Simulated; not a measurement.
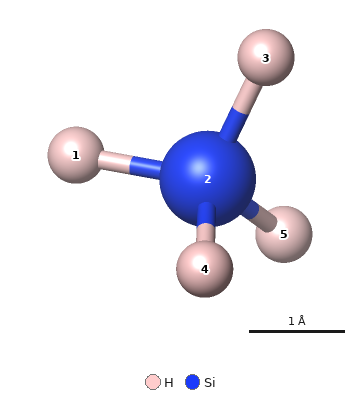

**Figure 1.** The structure as given in the input (ball-and-stick view, seen at a tilt; atoms are numbered from 1 in the order of the input).

## Run report: SiH₄, single-point calculation

SiH₄, computed with RHF-CCSD(T), frozen core/def2-TZVPP.

The geometry comes from this level: PBE0-D4/def2-TZVP.

**The program's output**
```
Functional definition: HF
  name "HF"
  cite "Fock, Z. Phys. 61, 126 (1930) doi:10.1007/BF01340294"
  parent pbe
  exchange = exact_x
  correlation = 0
537 factors; integrals over basis functions are off by at most 1.1e-3 eV
mean field evaluation 1: about -7924.8769 eV, gradient 1.0e1 eV
mean field evaluation 2: about -7924.8799 eV, gradient 1.0e1 eV
mean field evaluation 4: about -7925.5435 eV, gradient 3.5e-1 eV
mean field evaluation 8: about -7925.5441 eV, gradient 1.4e-5 eV
mean field evaluation 16: about -7925.5441 eV, gradient 5.5e-2 eV
mean field -7925.54412926 eV, -291.2583746235 hartree, gradient 1.8e-6 eV, S^2 0.000000; 0 other end points of the search recorded, 0 dependent functions left out
5 core orbitals not correlated: weight in the atoms' cores, before any rotation towards them, 1.000 or more for the frozen orbitals, at most 0.000 for the correlated occupied ones
reference -7925.54412926 eV, -291.2583746235 hartree; 4, 4 occupied and 89, 89 virtual orbitals, 537 factors
second order -3.90715034 eV of doubles, -0.00000000 eV of singles
cycle   1  -4.49744272 eV  change   -5.9e-1 eV  update   5.5e-2
cycle   2  -4.71494081 eV  change   -2.2e-1 eV  update   1.9e-2
cycle   3  -4.72114173 eV  change   -6.2e-3 eV  update   4.3e-3
cycle   4  -4.71953092 eV  change    1.6e-3 eV  update   1.4e-3
cycle   5  -4.71916308 eV  change    3.7e-4 eV  update   3.9e-4
cycle   6  -4.71917942 eV  change   -1.6e-5 eV  update   7.1e-5
cycle   7  -4.71919453 eV  change   -1.5e-5 eV  update   1.6e-5
cycle   8  -4.71919509 eV  change   -5.7e-7 eV  update   3.7e-6
perturbative correction -0.10445360 eV, -0.0038385990 hartree
Total energy: -7930.36777795 eV, -291.4356404434 hartree
```

This output came from the following input.

**Input file**
```yaml
crystal:
  periodic: [false, false, false]
  atoms:
    - {symbol: H, position_ang: [0.024467, 0.808373, -0.404549]}
    - {symbol: Si, position_ang: [0.127481, 1.422353, -1.752477]}
    - {symbol: H, position_ang: [-1.059837, 1.045108, -2.560181]}
    - {symbol: H, position_ang: [0.186842, 2.900009, -1.620304]}
    - {symbol: H, position_ang: [1.358462, 0.935878, -2.425122]}
basis:
  gaussian: {orbitals: def2-TZVPP}
correlation: {method: ccsd_t}
```

Run as:
```bash
dft run in.yaml --threads 4 --pin off --events-out ev --progress --plain --max-ram 9574MiB
```

**Key numbers**

| quantity | value |
| --- | --- |
| outcome | converged |
| total energy | −7930.3678 eV |
| mean-field energy | −7925.5441 eV |
| CCSD correlation | −4.7192 eV |
| (T) correction | −0.1045 eV |
| T1 diagnostic | 0.011 |
| SCF solution under orbital rotations | stable |
| hardware | 4 threads of Intel Xeon @ 2.50GHz, 180 GiB of memory available, shared host |
| wall time | 2.8 s (CPU time 4.5 s) |
| peak memory | 0.56 GiB |
